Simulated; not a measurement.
# CH₆Si₂: single points with varied inputs

Aim: run CH₆Si₂ under a spread of inputs, and see what each costs and gives.

Computed with an electronic-structure code, Gaussian basis. Level: the settings change from run to run.

**1. The geometry**

An earlier PBE0-D4 in a triple-zeta def2 set relaxation fixed the geometry.

SMILES `C1[SiH2][SiH2]1`, 9 atoms, charge 0, spin multiplicity 1.

Atoms are counted from 1 here; the program's logs count them from 0.

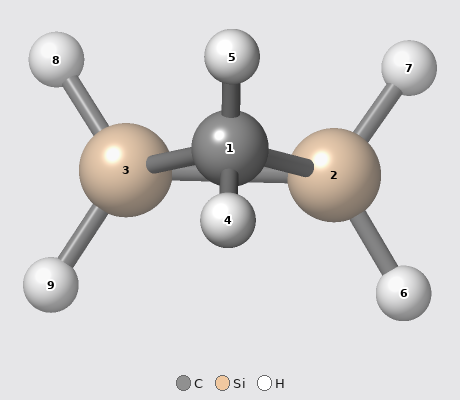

The structure; carbon grey, silicon light orange, hydrogen white; atoms are numbered from 1 in the order of the file.

Geometry (Å):

```
C    -0.72548    0.02384   -0.66184
Si    0.89155    0.86598   -0.13678
Si   -0.06810   -0.90794    0.85452
H    -1.64407    0.59246   -0.53336
H    -0.72049   -0.50885   -1.61044
H     0.76702    2.23403    0.41859
H     2.03773    0.71816   -1.06412
H     0.41077   -2.28986    0.61683
H    -0.86053   -0.77431    2.09940
```

**2. LC-wPBE/aug-cc-pVTZ**

The input, in.yaml:

```yaml
crystal:
  periodic: [false, false, false]
  atoms:
    - {symbol: C, position_ang: [-0.725484, 0.023837, -0.661840]}
    - {symbol: Si, position_ang: [0.891555, 0.865977, -0.136778]}
    - {symbol: Si, position_ang: [-0.068105, -0.907944, 0.854521]}
    - {symbol: H, position_ang: [-1.644068, 0.592461, -0.533364]}
    - {symbol: H, position_ang: [-0.720488, -0.508852, -1.610437]}
    - {symbol: H, position_ang: [0.767024, 2.234031, 0.418590]}
    - {symbol: H, position_ang: [2.037730, 0.718162, -1.064124]}
    - {symbol: H, position_ang: [0.410767, -2.289862, 0.616829]}
    - {symbol: H, position_ang: [-0.860531, -0.774310, 2.099404]}
basis:
  gaussian: {orbitals: aug-cc-pVTZ}
hamiltonian: {xc: {name: LC-wPBE}}
output: {forces: true}
```

Run with:

```
> dft run in.yaml --threads 2 --pin off --events-out ev --progress --plain --max-ram 4352MiB
```

Standard output, cut to the lines that bear on the results:

```text
Functional definition: LC-wPBE
  name "LC-wPBE"
  cite "Vydrov & Scuseria, J. Chem. Phys. 125, 234109 (2006) doi:10.1063/1.2409292"
  cite "Heyd & Scuseria, J. Chem. Phys. 120, 7274 (2004) doi:10.1063/1.1668634"
  cite "Ernzerhof & Perdew, J. Chem. Phys. 109, 3313 (1998) doi:10.1063/1.476928"
  cite "Perdew, Burke & Ernzerhof, Phys. Rev. Lett. 77, 3865 (1996) doi:10.1103/PhysRevLett.77.3865"
  parent pbe
[...]
1249 factors; their error is unknown
694 factors; integrals over basis functions are off by at most 3.1e-5 eV
[...]
mean field -16884.14888348 eV, -620.4810269809 hartree, gradient 9.3e-6 eV, S^2 0.000000; 0 other end points of the search recorded, 0 dependent functions left out
[...]
reference -16884.14888349 eV, -620.4810269813 hartree; 20, 20 occupied and 264, 264 virtual orbitals, 1249 factors
Total energy: -16884.14888349 eV, -620.4810269813 hartree
Atom 0 at    -0.725484     0.023837    -0.661840 Å, force    -0.007055     0.000319    -0.006255 eV/Å
Atom 1 at     0.891555     0.865977    -0.136778 Å, force    -0.106108    -0.149373     0.062838 eV/Å
Atom 2 at    -0.068105    -0.907944     0.854521 Å, force     0.057648     0.151362    -0.106486 eV/Å
Atom 3 at    -1.644068     0.592461    -0.533364 Å, force     0.079210    -0.050041    -0.013271 eV/Å
Atom 4 at    -0.720488    -0.508852    -1.610437 Å, force    -0.002767     0.046928     0.081694 eV/Å
Atom 5 at     0.767024     2.234031     0.418590 Å, force     0.006913    -0.046137    -0.020482 eV/Å
Atom 6 at     2.037730     0.718162    -1.064124 Å, force    -0.038389     0.007751     0.032889 eV/Å
Atom 7 at     0.410767    -2.289862     0.616829 Å, force    -0.017705     0.046454     0.011087 eV/Å
Atom 8 at    -0.860531    -0.774310     2.099404 Å, force     0.028253    -0.007262    -0.042014 eV/Å
Dipole moment:    -0.058861     0.002327    -0.052792 e Å
```

Run time: 7.5 s. Hardware: 2 threads of AMD EPYC 7B13, shared host; peak memory 0.75 GiB.

Largest force 0.194 eV/Å, dipole 0.38 D.

**3. r2SCAN0/aug-cc-pVDZ**

This run has density fitting with cc-pVTZ-jkfit, D3(BJ) with three-body dispersion, the search for lower states set to off.

Edit in.yaml of step 2 so:

```diff
@@ -13,4 +13,5 @@
 basis:
-  gaussian: {orbitals: aug-cc-pVTZ}
-hamiltonian: {xc: {name: LC-wPBE}}
+  gaussian: {orbitals: aug-cc-pVDZ, fitting: {mean_field: cc-pVTZ-jkfit}}
+hamiltonian: {xc: {name: r2SCAN0}, dispersion: d3bjatm}
+scf: {lower_state_search: off}
 output: {forces: true}
```

Same command.

Standard output, cut to the lines that bear on the results:

```text
Functional definition: r2SCAN0
  name "r2SCAN0"
  cite "Bursch, Neugebauer, Ehlert & Grimme, J. Chem. Phys. 156, 134105 (2022) doi:10.1063/5.0086040"
  cite "Furness, Kaplan, Ning, Perdew & Sun, J. Phys. Chem. Lett. 11, 8208 (2020) doi:10.1021/acs.jpclett.0c02405"
  cite "Furness, Kaplan, Ning, Perdew & Sun, J. Phys. Chem. Lett. 11, 9248 (2020) doi:10.1021/acs.jpclett.0c03077"
  parent r2scan
[...]
501 factors; integrals over basis functions are off by at most 2.3e-1 eV
[...]
mean field -16886.27975467 eV, -620.5593350524 hartree, gradient 4.7e-6 eV, S^2 0.000000; 0 other end points of the search recorded, 0 dependent functions left out
[...]
reference -16886.27977557 eV, -620.5593358208 hartree; 20, 20 occupied and 111, 111 virtual orbitals, 501 factors
Total energy: -16886.33971110 eV, -620.5615384108 hartree
Atom 0 at    -0.725484     0.023837    -0.661840 Å, force    -0.175135     0.006955    -0.157101 eV/Å
Atom 1 at     0.891555     0.865977    -0.136778 Å, force     0.209342     0.180539    -0.004109 eV/Å
Atom 2 at    -0.068105    -0.907944     0.854521 Å, force     0.010401    -0.189106     0.201230 eV/Å
Atom 3 at    -1.644068     0.592461    -0.533364 Å, force    -0.084525     0.057515     0.020726 eV/Å
Atom 4 at    -0.720488    -0.508852    -1.610437 Å, force     0.008865    -0.054648    -0.088848 eV/Å
Atom 5 at     0.767024     2.234031     0.418590 Å, force    -0.019181     0.055409     0.039228 eV/Å
Atom 6 at     2.037730     0.718162    -1.064124 Å, force     0.050139    -0.027440    -0.041152 eV/Å
Atom 7 at     0.410767    -2.289862     0.616829 Å, force     0.034410    -0.056107    -0.025302 eV/Å
Atom 8 at    -0.860531    -0.774310     2.099404 Å, force    -0.034315     0.026882     0.055329 eV/Å
Dipole moment:    -0.069162     0.002733    -0.062038 e Å
Checks for a lower state left out: stability, starts, cluster_reference, orbital_swaps, neighbouring_geometries, increment
```

Run time: 2.1 s. Hardware: 2 threads of AMD EPYC 7B13, shared host.

Largest force 0.276 eV/Å, dipole 0.45 D.

**4. PBE-QIDH/aug-pcseg-2**

Options: unrestricted orbitals, atoms shaken by 0.15 Å, density fitting with cc-pVTZ-jkfit, high accuracy.

The input, in.yaml:

```yaml
crystal:
  periodic: [false, false, false]
  atoms:
    - {symbol: C, position_ang: [-0.805221, -0.135345, -0.733171]}
    - {symbol: Si, position_ang: [0.683104, 0.486622, -0.173159]}
    - {symbol: Si, position_ang: [-0.180468, -1.102721, 0.999504]}
    - {symbol: H, position_ang: [-1.587862, 0.709884, -0.676363]}
    - {symbol: H, position_ang: [-0.701617, -0.706107, -1.773422]}
    - {symbol: H, position_ang: [0.740785, 2.170349, 0.466890]}
    - {symbol: H, position_ang: [2.008532, 0.915840, -1.061183]}
    - {symbol: H, position_ang: [0.395627, -2.668684, 0.635708]}
    - {symbol: H, position_ang: [-0.869138, -0.677456, 1.838916]}
basis:
  gaussian: {orbitals: aug-pcseg-2, fitting: {mean_field: cc-pVTZ-jkfit}}
magnetization: {spin_polarized: true, initial_magnetization: 0}
hamiltonian: {xc: {name: PBE-QIDH}}
accuracy: high
```

The command is unchanged.

Standard output, cut to the lines that bear on the results:

```text
Functional definition: PBE-QIDH
  name "PBE-QIDH"
  cite "Brémond, Sancho-García, Pérez-Jiménez & Adamo, J. Chem. Phys. 141, 031101 (2014) doi:10.1063/1.4890314"
  cite "Perdew, Burke & Ernzerhof, Phys. Rev. Lett. 77, 3865 (1996) doi:10.1103/PhysRevLett.77.3865"
[...]
501 factors; integrals over basis functions are off by at most 8.5e-1 eV
[...]
mean field -16868.26157038 eV, -619.8971789930 hartree, gradient 8.6e-8 eV, S^2 0.000000; 0 other end points of the search recorded, 0 dependent functions left out
11 core orbitals not correlated: weight in the atoms' cores, before any rotation towards them, 1.000 or more for the frozen orbitals, at most 0.000 for the correlated occupied ones
reference -16868.26157324 eV, -619.8971790983 hartree; 9, 9 occupied and 264, 264 virtual orbitals, 501 factors
second order -13.29765472 eV of doubles, -0.00000000 eV of singles
Total energy: -16872.69412482 eV, -620.0600723641 hartree
```

Wall time 16 s (2 threads of AMD EPYC 7B13, shared host); peak memory 0.66 GiB.

⟨S²⟩ 0.000.

**5. PBE/pcseg-2**

Options: multiplicity 3.

The input, in.yaml:

```yaml
crystal:
  periodic: [false, false, false]
  atoms:
    - {symbol: C, position_ang: [-0.725484, 0.023837, -0.661840]}
    - {symbol: Si, position_ang: [0.891555, 0.865977, -0.136778]}
    - {symbol: Si, position_ang: [-0.068105, -0.907944, 0.854521]}
    - {symbol: H, position_ang: [-1.644068, 0.592461, -0.533364]}
    - {symbol: H, position_ang: [-0.720488, -0.508852, -1.610437]}
    - {symbol: H, position_ang: [0.767024, 2.234031, 0.418590]}
    - {symbol: H, position_ang: [2.037730, 0.718162, -1.064124]}
    - {symbol: H, position_ang: [0.410767, -2.289862, 0.616829]}
    - {symbol: H, position_ang: [-0.860531, -0.774310, 2.099404]}
basis:
  gaussian: {orbitals: pcseg-2}
magnetization: {spin_polarized: true, initial_magnetization: 2}
hamiltonian: {xc: {name: PBE}}
output: {forces: true}
```

The command is unchanged.

Standard output, cut to the lines that bear on the results:

```text
Functional definition: PBE
  name "PBE"
  cite "Perdew, Burke & Ernzerhof, Phys. Rev. Lett. 77, 3865 (1996) doi:10.1103/PhysRevLett.77.3865"
  parent pbe
[...]
988 factors; their error is unknown
[...]
mean field -16876.09812772 eV, -620.1851671634 hartree, gradient 9.6e-6 eV, S^2 2.005043; 8 other end points of the search recorded, 0 dependent functions left out
[...]
reference -16876.09818392 eV, -620.1851692288 hartree; 21, 19 occupied and 161, 163 virtual orbitals, 988 factors
Total energy: -16876.09818392 eV, -620.1851692288 hartree
Atom 0 at    -0.725484     0.023837    -0.661840 Å, force     0.954674    -0.037456     0.857156 eV/Å
Atom 1 at     0.891555     0.865977    -0.136778 Å, force     1.706327     3.846037    -2.475917 eV/Å
Atom 2 at    -0.068105    -0.907944     0.854521 Å, force    -2.444970    -3.816975     1.812689 eV/Å
Atom 3 at    -1.644068     0.592461    -0.533364 Å, force    -0.020220     0.245451     0.419237 eV/Å
Atom 4 at    -0.720488    -0.508852    -1.610437 Å, force     0.403433    -0.260643    -0.075439 eV/Å
Atom 5 at     0.767024     2.234031     0.418590 Å, force    -0.221885     0.368732    -0.036342 eV/Å
Atom 6 at     2.037730     0.718162    -1.064124 Å, force     0.105432    -0.018910    -0.421768 eV/Å
Atom 7 at     0.410767    -2.289862     0.616829 Å, force    -0.075710    -0.356915    -0.230778 eV/Å
Atom 8 at    -0.860531    -0.774310     2.099404 Å, force    -0.407080     0.030680     0.151163 eV/Å
Dipole moment:    -0.092622     0.003662    -0.083114 e Å
```

It took 11 s on 2 threads of AMD EPYC 7B13, shared host.

Largest force 4.882 eV/Å, dipole 0.60 D, ⟨S²⟩ 2.005.

**6. SPW92/x2c-TZVPPall**

Edit in.yaml of step 5 so:

```diff
@@ -13,5 +13,3 @@
 basis:
-  gaussian: {orbitals: pcseg-2}
-magnetization: {spin_polarized: true, initial_magnetization: 2}
-hamiltonian: {xc: {name: PBE}}
-output: {forces: true}
+  gaussian: {orbitals: x2c-TZVPPall}
+hamiltonian: {xc: {name: SPW92}}
```

Same command.

Standard output:

```text
Functional definition: SPW92
  name "SPW92"
  cite "Dirac, Proc. Camb. Phil. Soc. 26, 376 (1930) doi:10.1017/S0305004100016108"
  cite "Slater, Phys. Rev. 81, 385 (1951) doi:10.1103/PhysRev.81.385"
  cite "Perdew & Wang, Phys. Rev. B 45, 13244 (1992) doi:10.1103/PhysRevB.45.13244"
  exchange = slater_x
  correlation = pw_c
1138 factors; their error is unknown
mean field evaluation 1: about -16836.8654 eV, gradient 6.9e1 eV
mean field evaluation 2: about -16800.7867 eV, gradient 1.1e2 eV
mean field evaluation 4: about -16848.4363 eV, gradient 6.0e0 eV
mean field evaluation 8: about -16848.5384 eV, gradient 1.2e-1 eV
mean field evaluation 16: about -16848.5091 eV, gradient 3.7e-5 eV
mean field -16848.50905834 eV, -619.1712875642 hartree, gradient 3.7e-5 eV, S^2 0.000000; 0 other end points of the search recorded, 0 dependent functions left out
reference -16848.50909920 eV, -619.1712890660 hartree; 20, 20 occupied and 179, 179 virtual orbitals, 1138 factors
Total energy: -16848.50909920 eV, -619.1712890660 hartree
Relativity: scalar
```

It took 1.6 s on 2 threads of AMD EPYC 7B13, shared host.

(Part 1 of 2 ends here.)
